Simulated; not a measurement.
# B2 (singlet): inputs that go wrong

2 inputs are run for B2 (singlet) as typed; the log has to tell whether the result can be used and what must change.

The runs use an electronic-structure code, Gaussian basis; the settings change from run to run.

11 further runs of the same task are left out: 1 for a known fault of the program, 3 that didn't finish, 7 set aside as unsound or not needed.

**1. The system**

The geometry is a PBE0/def2-TZVP stationary point (not a proven minimum).

2 atoms, charge 0, spin multiplicity 1.

Atoms are counted from 1 here; the program's logs count them from 0.

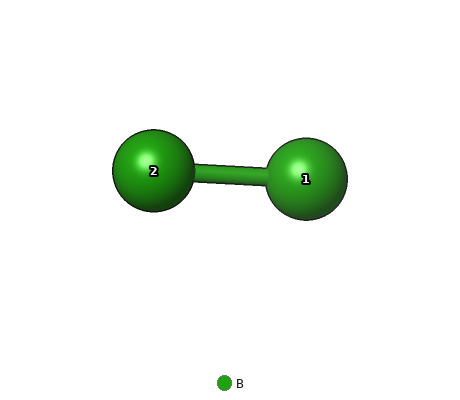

The geometry (boron green); atoms are numbered from 1 in the order of the file.

Geometry (Å):

```mol
B2
  3D, bonds by distance, orders not assigned

  2  1  0  0  0  0  0  0  0  0999 V2000
    0.0000    0.0000    0.0000 B   0  0
    0.0000    0.0000    1.6406 B   0  0
  1  2  8  0
M  END
```

**2. Input 1**

The input, in.yaml:

```yaml
crystal:
  periodic: [false, false, false]
  atoms:
    - {symbol: B, position_ang: [0.000000, 0.000000, 0.000000]}
    - {symbol: B, position_ang: [0.000000, 0.000000, 1.640578]}
basis:
  gaussian: {orbitals: STO-3G}
magnetization: {spin_polarized: true, initial_magnetization: 8}
correlation: {method: ccsd, electrons: outside_noble_gas}
output: {forces: true}
```

Launch:

```bash
$ dft run in.yaml --threads 1 --pin off --events-out ev --progress --plain --max-ram 2176MiB
```

The program printed, shortened:

```text
Functional definition: HF
  name "HF"
  cite "Fock, Z. Phys. 61, 126 (1930) doi:10.1007/BF01340294"
  parent pbe
[...]
130 factors; integrals over basis functions are off by at most 5.3e-5 eV
[...]
mean field -1124.45556051 eV, -41.3229796653 hartree, gradient 1.5e-6 eV, S^2 20.000003; 6 other end points of the search recorded, 0 dependent functions left out
determinant -1124.45556051 eV, -41.3229796653 hartree, with singles and doubles -1124.46170214 eV, -41.3232053663 hartree
determinant -1122.44623051 eV, -41.2491381500 hartree, with singles and doubles -1124.05365936 eV, -41.3082100705 hartree
determinant -1122.43157409 eV, -41.2485995365 hartree, with singles and doubles -1124.03983544 eV, -41.3077020508 hartree
determinant -1124.45556051 eV, -41.3229796653 hartree, with singles and doubles -1124.46755110 eV, -41.3234203116 hartree
determinant -1122.44623051 eV, -41.2491381500 hartree, with singles and doubles -1124.46755351 eV, -41.3234204001 hartree
determinant -1122.43157409 eV, -41.2485995365 hartree, with singles and doubles -1124.45577714 eV, -41.3229876262 hartree
reference -1122.44623051 eV, -41.2491381500 hartree; 9, 1 occupied and 1, 9 virtual orbitals, 130 factors
second order -1.06238917 eV of doubles, -0.00000000 eV of singles
cycle   1  -0.35488683 eV  change   -1.7e-1 eV  update   2.5e-2
[...]
cycle  14  -2.02132154 eV  change    8.3e-8 eV  update   2.0e-8
WARN: these amplitudes may be one of several solutions (largest doubles amplitude 0.29, level shift 95.90 eV)
[...]
Total energy: -1124.46755205 eV, -41.3234203464 hartree
Atom 0 at     0.000000     0.000000     0.000000 Å, force    -0.000000    -0.000000   -10.559751 eV/Å
Atom 1 at     0.000000     0.000000     1.640578 Å, force     0.000000     0.000000    10.559751 eV/Å
Dipole moment:     0.000000     0.000000     0.000000 e Å
```

It took 0.39 s on 1 thread of Arm Neoverse V1, shared host.

Diagnosis: The run converged, which proves nothing about the input. Far too many unpaired electrons are asked for. Its energy belongs to the state of multiplicity 9, not to the singlet that was meant. To mend it, set initial_magnetization to that of the wanted state.

**3. Input 2**

The input, in.yaml:

```yaml
crystal:
  periodic: [false, false, false]
  atoms:
    - {symbol: B, position_ang: [0.000000, 0.000000, 0.000000]}
    - {symbol: B, position_ang: [0.000000, 0.000000, 1.640578]}
basis:
  gaussian: {orbitals: cc-pVDZ}
correlation: {active_space: {ras: {orbitals: [3, 0, 23], electrons: 7, max_holes: 2, max_particles: 2}, fixed_orbitals: true}}
accuracy: high
```

Same command.

The program printed:

```text
Functional definition: HF
  name "HF"
  cite "Fock, Z. Phys. 61, 126 (1930) doi:10.1007/BF01340294"
  parent pbe
  exchange = exact_x
  correlation = 0
528 factors; integrals over basis functions are off by at most 3.1e-9 eV
mean field evaluation 1: about -1334.1536 eV, gradient 5.7e0 eV
mean field evaluation 2: about -1334.1549 eV, gradient 5.7e0 eV
mean field evaluation 4: about -1334.3897 eV, gradient 5.0e-1 eV
mean field evaluation 8: about -1334.3920 eV, gradient 4.1e-7 eV
mean field evaluation 16: about -1334.8313 eV, gradient 1.9e0 eV
mean field evaluation 32: about -1334.3901 eV, gradient 1.8e-1 eV
mean field evaluation 64: about -1334.3920 eV, gradient 2.1e-8 eV
mean field evaluation 96: about -1334.3919 eV, gradient 7.2e-2 eV
mean field -1334.93710303 eV, -49.0580336834 hartree, gradient 1.8e-8 eV, S^2 0.000000; 10 other end points of the search recorded, 0 dependent functions left out
reference -1334.93710303 eV, -49.0580336834 hartree; 5, 5 occupied and 23, 23 virtual orbitals, 528 factors
Error: 7 electrons in 26 orbitals form no window around the highest filled level of the reference
```

Run time: 0.27 s. Hardware: 1 thread of Arm Neoverse V1, shared host.

**Diagnosis.** The run stopped with an error. The electron count of the restricted space is wrong. Cure: count the correlated electrons again.

**4. Summary**

```
input               level                ended                                                cause    time
    1  CCSD on UHF/STO-3G            converged        far too many unpaired electrons are asked for  0.39 s
    2        CISD/cc-pVDZ  stopped by an error  the electron count of the restricted space is wrong  0.27 s
```

1 converged, 1 stopped by an error. The input that converges on a wrong geometry or spin is the dangerous one: no error points at it, so geometry and ⟨S²⟩ have to be checked.
